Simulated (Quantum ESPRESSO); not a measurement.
# Bilayer T-ZrS2: surface electronic structure, part 4 of 5

Aim: the bands that angle-resolved photoemission would see on bilayer T-ZrS2, and the vacuum level.

Quantum ESPRESSO 7.5; DFT, PBEsol, plane waves, ultrasoft GBRV pseudopotentials, scalar-relativistic (the session's first sound run).

So far, gap on the k-mesh (eV): step 2 (relaxing the atoms) 0.968; step 3 (self-consistent run) 0.976.

**6. With spin–orbit coupling: self-consistent run**

This step: DFT, PBEsol, plane waves, norm-conserving PseudoDojo pseudopotentials, with spin-orbit coupling (Quantum ESPRESSO 7.5).

Spin–orbit coupling splits and shifts levels of heavy atoms, so the bands are solved again with spinors.

scf.in reads:

```
&control
  calculation = 'scf'
  prefix = 'pes'
  outdir = './tmp'
  pseudo_dir = './pp'
  tprnfor = .true.
/
&system
  ibrav = 0
  nat = 6
  ntyp = 2
  ecutwfc = 66.0
  ecutrho = 264.0
  occupations = 'smearing'
  nbnd = 66
  smearing = 'fd'
  degauss = 0.00147
  noncolin = .true.
  lspinorb = .true.
/
&electrons
  conv_thr = 3.6e-08
  mixing_beta = 0.3
  electron_maxstep = 120
  mixing_mode = 'local-TF'
/
ATOMIC_SPECIES
S 32.0600 S.upf
Zr 91.2240 Zr.upf
CELL_PARAMETERS angstrom
 3.629999010 0.000000000 0.000000000
 -1.814999510 3.143669900 0.000000000
 0.000000000 0.000000000 23.765639840
ATOMIC_POSITIONS crystal
S 0.333333330 0.666666670 0.677352360
Zr 0.000000000 0.000000000 0.616735210
S 0.666666670 0.333333330 0.556102420
S 0.333333330 0.666666670 0.443897580
Zr 0.000000000 0.000000000 0.383264790
S 0.666666670 0.333333330 0.322647640
K_POINTS automatic
12 12 1 0 0 0
```

Started as:

```
OMP_NUM_THREADS=1 mpirun -n 4 pw.x -nk 4 -in scf.in > scf.out
```

The log of the run:

```text
[banner, memory and clock lines left out]
Program PWSCF v.7.5 starts

          URL

     Message from routine setup:
     using ibrav=0 with symmetry is DISCOURAGED, use correct ibrav instead

     G-vector sticks info

     bravais-lattice index     =            0
     lattice parameter (alat)  =       6.8597  a.u.
     unit-cell volume          =    1830.1621 (a.u.)^3
     number of atoms/cell      =            6
     number of atomic types    =            2
     number of electrons       =        48.00
     number of Kohn-Sham states=           66
     kinetic-energy cutoff     =      66.0000  Ry
     charge density cutoff     =     264.0000  Ry
     scf convergence threshold =      3.6E-08
     mixing beta               =       0.3000
     number of iterations used =            8  local-TF  mixing
     Exchange-correlation= PBESOL
                           (   1   4  10   8   0   0   0)
     Non magnetic calculation with spin-orbit

     celldm(1)=   6.859704  celldm(2)=   0.000000  celldm(3)=   0.000000
     celldm(4)=   0.000000  celldm(5)=   0.000000  celldm(6)=   0.000000

     crystal axes: (cart. coord. in units of alat)
               a(1) = (   1.000000   0.000000   0.000000 )
               a(2) = (  -0.500000   0.866025   0.000000 )
               a(3) = (   0.000000   0.000000   6.547010 )

     reciprocal axes: (cart. coord. in units 2 pi/alat)
               b(1) = (  1.000000  0.577351 -0.000000 )
               b(2) = (  0.000000  1.154701  0.000000 )
               b(3) = (  0.000000 -0.000000  0.152741 )

     PseudoPot. # 1 for S  read from file:
     ./pp/S.upf
     Pseudo is Norm-conserving + core correction, Zval =  6.0
     Generated using ONCVPSP code by D. R. Hamann
     Using radial grid of 1146 points, 10 beta functions with:
                l(1) =   0
                l(2) =   0
                l(3) =   1
                l(4) =   1
                l(5) =   1
                l(6) =   1
                l(7) =   2
                l(8) =   2
                l(9) =   2
               l(10) =   2

     PseudoPot. # 2 for Zr read from file:
     ./pp/Zr.upf
     Pseudo is Norm-conserving + core correction, Zval = 12.0
     Generated using ONCVPSP code by D. R. Hamann
     Using radial grid of 1604 points, 10 beta functions with:
                l(1) =   0
                l(2) =   0
                l(3) =   1
                l(4) =   1
                l(5) =   1
                l(6) =   1
                l(7) =   2
                l(8) =   2
                l(9) =   2
               l(10) =   2

     atomic species   valence    mass     pseudopotential
     S                 6.00    32.06000     S ( 1.00)
     Zr               12.00    91.22400     Zr( 1.00)

     12 Sym. Ops., with inversion, found

   Cartesian axes

     site n.     atom                  positions (alat units)
         1        S      tau(   1) = (  -0.0000000   0.5773500   4.4346327  )
         2        Zr     tau(   2) = (   0.0000000   0.0000000   4.0377716  )
         3        S      tau(   3) = (   0.5000000   0.2886750   3.6408081  )
         4        S      tau(   4) = (  -0.0000000   0.5773500   2.9062019  )
         5        Zr     tau(   5) = (   0.0000000   0.0000000   2.5092384  )
         6        S      tau(   6) = (   0.5000000   0.2886750   2.1123773  )

     number of k points=    19  Fermi-Dirac smearing, width (Ry)=  0.0015
                       cart. coord. in units 2pi/alat
        k(    1) = (   0.0000000   0.0000000   0.0000000), wk =   0.0069444
        k(    2) = (   0.0000000   0.0962251   0.0000000), wk =   0.0416667
        k(    3) = (   0.0000000   0.1924502   0.0000000), wk =   0.0416667
        k(    4) = (   0.0000000   0.2886753   0.0000000), wk =   0.0416667
        k(    5) = (   0.0000000   0.3849004   0.0000000), wk =   0.0416667
        k(    6) = (   0.0000000   0.4811254   0.0000000), wk =   0.0416667
        k(    7) = (   0.0000000  -0.5773505   0.0000000), wk =   0.0208333
        k(    8) = (   0.0833333   0.1443376   0.0000000), wk =   0.0416667
        k(    9) = (   0.0833333   0.2405627   0.0000000), wk =   0.0833333
        k(   10) = (   0.0833333   0.3367878   0.0000000), wk =   0.0833333
        k(   11) = (   0.0833333   0.4330129   0.0000000), wk =   0.0833333
        k(   12) = (   0.0833333   0.5292380   0.0000000), wk =   0.0833333
        k(   13) = (   0.1666667   0.2886753   0.0000000), wk =   0.0416667
        k(   14) = (   0.1666667   0.3849004   0.0000000), wk =   0.0833333
        k(   15) = (   0.1666667   0.4811254   0.0000000), wk =   0.0833333
        k(   16) = (   0.1666667   0.5773505   0.0000000), wk =   0.0416667
        k(   17) = (   0.2500000   0.4330129   0.0000000), wk =   0.0416667
        k(   18) = (   0.2500000   0.5292380   0.0000000), wk =   0.0833333
        k(   19) = (   0.3333333   0.5773505   0.0000000), wk =   0.0138889

     Dense  grid:   132659 G-vectors     FFT dimensions: (  36,  36, 240)

     Initial potential from superposition of free atoms

     starting charge      47.9955, renormalised to      48.0000

     negative rho (up, down):  2.889E-05 0.000E+00
     Starting wfcs are   72 randomized atomic wfcs

     per-process dynamical memory:   392.0 Mb

     Self-consistent Calculation

     iteration #  1     ecut=    66.00 Ry     beta= 0.30
     Davidson diagonalization with overlap
     ethr =  1.00E-02,  avg # of iterations =  3.7

     Threshold (ethr) on eigenvalues was too large:
     Diagonalizing with lowered threshold

     Davidson diagonalization with overlap
     ethr =  6.94E-04,  avg # of iterations =  1.9

     total energy              =    -291.25520803 Ry
     estimated scf accuracy    <       0.34151550 Ry

     iteration #  2     ecut=    66.00 Ry     beta= 0.30
     Davidson diagonalization with overlap
     ethr =  7.11E-04,  avg # of iterations =  1.1

     total energy              =    -291.17675139 Ry
     estimated scf accuracy    <       0.19126822 Ry

     iteration #  3     ecut=    66.00 Ry     beta= 0.30
     Davidson diagonalization with overlap
     ethr =  3.98E-04,  avg # of iterations =  2.6

     total energy              =    -291.20655762 Ry
     estimated scf accuracy    <       0.01987594 Ry

     iteration #  4     ecut=    66.00 Ry     beta= 0.30
     Davidson diagonalization with overlap
     ethr =  4.14E-05,  avg # of iterations =  4.1

     total energy              =    -291.20506796 Ry
     estimated scf accuracy    <       0.00964742 Ry

     iteration #  5     ecut=    66.00 Ry     beta= 0.30
     Davidson diagonalization with overlap
[...]
Davidson diagonalization with overlap
     ethr =  5.52E-06,  avg # of iterations =  2.4

     total energy              =    -291.20634436 Ry
     estimated scf accuracy    <       0.00231519 Ry

     iteration #  8     ecut=    66.00 Ry     beta= 0.30
     Davidson diagonalization with overlap
     ethr =  4.82E-06,  avg # of iterations =  1.3

     negative rho (up, down):  7.967E-04 0.000E+00

     total energy              =    -291.20589382 Ry
     estimated scf accuracy    <       0.00116108 Ry

     iteration #  9     ecut=    66.00 Ry     beta= 0.30
     Davidson diagonalization with overlap
     ethr =  2.42E-06,  avg # of iterations =  2.3

     negative rho (up, down):  6.399E-04 0.000E+00

     total energy              =    -291.20617908 Ry
     estimated scf accuracy    <       0.00022145 Ry

     iteration # 10     ecut=    66.00 Ry     beta= 0.30
     Davidson diagonalization with overlap
     ethr =  4.61E-07,  avg # of iterations =  1.8

     negative rho (up, down):  9.191E-04 0.000E+00

     total energy              =    -291.20623882 Ry
     estimated scf accuracy    <       0.00015731 Ry

     iteration # 11     ecut=    66.00 Ry     beta= 0.30
     Davidson diagonalization with overlap
     ethr =  3.28E-07,  avg # of iterations =  2.0

     negative rho (up, down):  4.108E-04 0.000E+00

     total energy              =    -291.20624892 Ry
     estimated scf accuracy    <       0.00003408 Ry

     iteration # 12     ecut=    66.00 Ry     beta= 0.30
     Davidson diagonalization with overlap
     ethr =  7.10E-08,  avg # of iterations =  2.0

     negative rho (up, down):  2.052E-04 0.000E+00

     total energy              =    -291.20625848 Ry
     estimated scf accuracy    <       0.00000937 Ry

     iteration # 13     ecut=    66.00 Ry     beta= 0.30
     Davidson diagonalization with overlap
     ethr =  1.95E-08,  avg # of iterations =  2.0

     negative rho (up, down):  1.059E-04 0.000E+00

     total energy              =    -291.20626135 Ry
     estimated scf accuracy    <       0.00000271 Ry

     iteration # 14     ecut=    66.00 Ry     beta= 0.30
     Davidson diagonalization with overlap
     ethr =  5.66E-09,  avg # of iterations =  2.0

     negative rho (up, down):  4.124E-05 0.000E+00

     total energy              =    -291.20626264 Ry
     estimated scf accuracy    <       0.00000064 Ry

     iteration # 15     ecut=    66.00 Ry     beta= 0.30
     Davidson diagonalization with overlap
     ethr =  1.33E-09,  avg # of iterations =  2.1

     negative rho (up, down):  2.340E-05 0.000E+00

     total energy              =    -291.20626257 Ry
     estimated scf accuracy    <       0.00000025 Ry

     iteration # 16     ecut=    66.00 Ry     beta= 0.30
     Davidson diagonalization with overlap
     ethr =  5.17E-10,  avg # of iterations =  1.9

     End of self-consistent calculation

          k = 0.0000 0.0000 0.0000 ( 16575 PWs)   bands (ev):

   -48.3462 -48.3462 -48.3462 -48.3462 -27.5772 -27.5772 -27.5770 -27.5770
   -25.8673 -25.8673 -25.8667 -25.8667 -25.7458 -25.7458 -25.7458 -25.7458
   -12.4284 -12.4284 -12.1572 -12.1572 -11.1995 -11.1995 -10.8531 -10.8531
    -4.0670  -4.0670  -3.2560  -3.2560  -2.4711  -2.4711  -2.4560  -2.4560
    -2.4288  -2.4288  -2.4145  -2.4145  -1.0978  -1.0978   0.0804   0.0804
     0.1565   0.1565   0.2404   0.2404   0.3035   0.3035   0.3793   0.3793
     1.9022   1.9022   1.9054   1.9054   1.9378   1.9378   1.9433   1.9433
     2.8294   2.8294   3.0439   3.0439   5.4282   5.4285   5.4297   5.4298
     5.7820   5.7848

          k = 0.0000 0.0962 0.0000 ( 16545 PWs)   bands (ev):

   -48.3447 -48.3447 -48.3447 -48.3447 -27.5825 -27.5825 -27.5823 -27.5823
   -25.8695 -25.8695 -25.8688 -25.8688 -25.7593 -25.7593 -25.7593 -25.7593
   -12.3522 -12.3522 -12.0819 -12.0819 -11.2026 -11.2026 -10.8724 -10.8724
    -3.9817  -3.9817  -3.1991  -3.1991  -2.6455  -2.6455  -2.5253  -2.5253
    -2.4220  -2.4220  -2.3718  -2.3718  -0.8360  -0.8360  -0.3369  -0.3369
    -0.1617  -0.1617  -0.0243  -0.0243   0.1205   0.1205   0.2064   0.2064
     1.9699   1.9699   2.0240   2.0240   2.1675   2.1675   2.2092   2.2092
     2.9184   2.9184   3.1878   3.1878   5.0826   5.0826   5.3668   5.3669
     5.3788   5.3788

          k = 0.0000 0.1925 0.0000 ( 16529 PWs)   bands (ev):

[...]
5.2922   5.2923

          k = 0.0000 0.2887 0.0000 ( 16549 PWs)   bands (ev):

[...]
5.3541   5.3541

          k = 0.0000 0.3849 0.0000 ( 16542 PWs)   bands (ev):

[...]
5.9348   5.9348

          k = 0.0000 0.4811 0.0000 ( 16586 PWs)   bands (ev):

[...]
6.2384   6.2384

          k = 0.0000-0.5774 0.0000 ( 16580 PWs)   bands (ev):

[...]
6.2310   6.2310

          k = 0.0833 0.1443 0.0000 ( 16523 PWs)   bands (ev):

[...]
5.3352   5.3352

          k = 0.0833 0.2406 0.0000 ( 16527 PWs)   bands (ev):

[...]
5.2916   5.2916

          k = 0.0833 0.3368 0.0000 ( 16563 PWs)   bands (ev):

[...]
5.4724   5.4724

          k = 0.0833 0.4330 0.0000 ( 16590 PWs)   bands (ev):

[...]
6.0972   6.0972

          k = 0.0833 0.5292 0.0000 ( 16583 PWs)   bands (ev):

[...]
6.4285   6.4287

          k = 0.1667 0.2887 0.0000 ( 16543 PWs)   bands (ev):

[...]
5.3414   5.3414

          k = 0.1667 0.3849 0.0000 ( 16602 PWs)   bands (ev):

[...]
5.9465   5.9465

          k = 0.1667 0.4811 0.0000 ( 16604 PWs)   bands (ev):

[...]
6.4330   6.4334

          k = 0.1667 0.5774 0.0000 ( 16593 PWs)   bands (ev):

[...]
6.3342   6.3342

          k = 0.2500 0.4330 0.0000 ( 16623 PWs)   bands (ev):

[...]
6.4142   6.4674

          k = 0.2500 0.5292 0.0000 ( 16589 PWs)   bands (ev):

[...]
6.1008   6.1010

          k = 0.3333 0.5774 0.0000 ( 16605 PWs)   bands (ev):

   -48.3206 -48.3206 -48.3206 -48.3206 -27.6723 -27.6723 -27.6722 -27.6722
   -25.9716 -25.9716 -25.9713 -25.9713 -25.8873 -25.8873 -25.8871 -25.8871
   -11.0840 -11.0840 -11.0526 -11.0526 -10.9992 -10.9992 -10.9674 -10.9674
    -3.3235  -3.3235  -3.2962  -3.2962  -3.1607  -3.1607  -3.0670  -3.0670
    -3.0454  -3.0454  -2.7961  -2.7961  -1.6898  -1.6898  -1.6735  -1.6735
    -1.5770  -1.5770  -1.4654  -1.4654  -1.4614  -1.4614  -1.1037  -1.1037
     2.6336   2.6336   2.7241   2.7241   3.3302   3.3302   3.3944   3.3944
     3.5603   3.5603   3.6285   3.6285   5.5855   5.5855   5.6086   5.6086
     6.0188   6.0193

     the Fermi energy is     0.8441 ev

!    total energy              =    -291.20626243 Ry
     estimated scf accuracy    <       0.00000002 Ry
     smearing contrib. (-TS)   =      -0.00000000 Ry
     internal energy E=F+TS    =    -291.20626243 Ry

     The total energy is F=E-TS. E is the sum of the following terms:
     one-electron contribution =   -1760.02239709 Ry
     hartree contribution      =     884.85590794 Ry
     xc contribution           =     -65.08596759 Ry
     ewald contribution        =     649.04619431 Ry

     convergence has been achieved in  16 iterations

     Forces acting on atoms (cartesian axes, Ry/au):

     atom    1 type  1   force =     0.00000000    0.00000000    0.00452759
     atom    2 type  2   force =     0.00000000   -0.00000000    0.00314078
     atom    3 type  1   force =     0.00000000   -0.00000000   -0.00112401
     atom    4 type  1   force =     0.00000000    0.00000000    0.00112401
     atom    5 type  2   force =     0.00000000    0.00000000   -0.00314078
     atom    6 type  1   force =     0.00000000   -0.00000000   -0.00452759

     Total force =     0.007953     Total SCF correction =     0.000094

     XML data file, charge density, pseudopotentials, collected wavefunctions

                                        0.00s GPU  (     299 calls)
```

Run time: 4.1 min. Hardware: 4 MPI ranks of Intel Xeon Platinum 8559C (Emerald Rapids), shared host; 17 min of CPU time.

This step gave:

- free energy: -3962.0630 eV
- Fermi energy: 0.8441 eV
- gap on the k-mesh: 0.9238 eV

**7. With spin–orbit coupling: planar potential**

pp.x writes the bare plus Hartree potential and average.x takes its planar mean, whose flat part in the vacuum is the vacuum level.

pp.in reads:

```
&inputpp
  prefix = 'pes'
  outdir = './tmp'
  filplot = 'v.dat'
  plot_num = 11
/
```

average.in reads:

```
1
v.dat
1.0
400
3
3.779
```

Started as:

```
OMP_NUM_THREADS=1 pp.x -in pp.in > pp.out
OMP_NUM_THREADS=1 average.x < average.in > average.out
```

The log of the run:

```text
[banner, memory and clock lines left out]
Program POST-PROC v.7.5 starts

          URL

     ./tmp/pes.save/

     IMPORTANT: XC functional enforced from input :
     Exchange-correlation= PBESOL
                           (   1   4  10   8   0   0   0)
     Any further DFT definition will be discarded
     Please, verify this is what you really want

     G-vector sticks info

     Calling punch_plot, plot_num =  11
     Writing data to file  v.dat
     Message from routine chdens:
     namelist plot not found or invalid, exiting
```

Run time: 3.4 s. Hardware: 1 MPI rank.

This step gave:

| Quantity | Value |
| --- | --- |
| ionisation potential, upper face | 6.309 eV |
| upper vacuum level less the lowest empty level (Kohn–Sham affinity) | 5.385 eV |
| ionisation potential, lower face | 6.309 eV |

The planar mean, electrostatic potential oscillates, so the rows of the table below give means over windows of 1.81 Å about each position, cut where the curve ends. Its maxima inside the range that stand out by 2 % of the span (Å: eV): 8.3: -5.75, 9.9: -5.79, 11.9: 5.16, 13.8: -5.79, 15.5: -5.75. Its minima: 7.7: -9.62, 9.1: -20.5, 10.5: -9.65, 13.2: -9.65, 14.7: -20.5, 16.0: -9.62.

From the valence-band maximum. Table of planar mean, electrostatic potential by z; means over each step:

| z (Å) | planar mean, electrostatic potential (eV) |
| --- | --- |
| 0.91 | 6.31 |
| 2.71 | 6.31 |
| 4.52 | 6.30 |
| 6.33 | 4.57 |
| 8.14 | -9.46 |
| 9.95 | -10.6 |
| 11.76 | 2.65 |
| 13.57 | -8.33 |
| 15.38 | -11.4 |
| 17.20 | 3.06 |
| 19.00 | 6.30 |
| 20.81 | 6.31 |
| 22.62 | 6.31 |

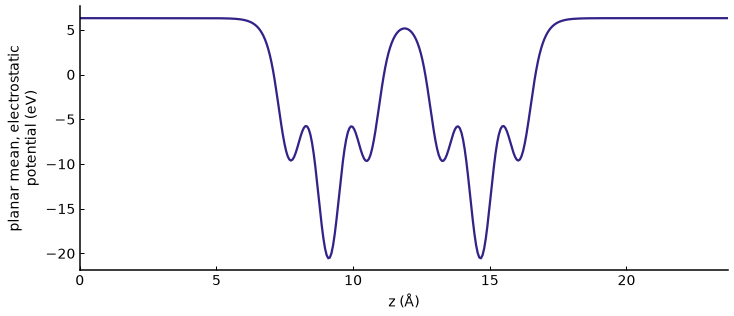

Planar mean, electrostatic potential, plotted against z.

(Part 4 of 5 ends here.)

[Logs are printed without paths, hosts, clocks, repeated set-up lines and the standing remarks that a program may print on its own settings, such as how far it seeks lower states.]

[Hosts, paths, dates, database ids (printed as entryN), source tags and the programs' standing remarks are cut or masked in the printed files.]

[Maps of the electrostatic potential energy from the unnamed code leave out the sawtooth potential of an applied field or a dipole correction, so their vacuum need not be flat; work functions include it.]
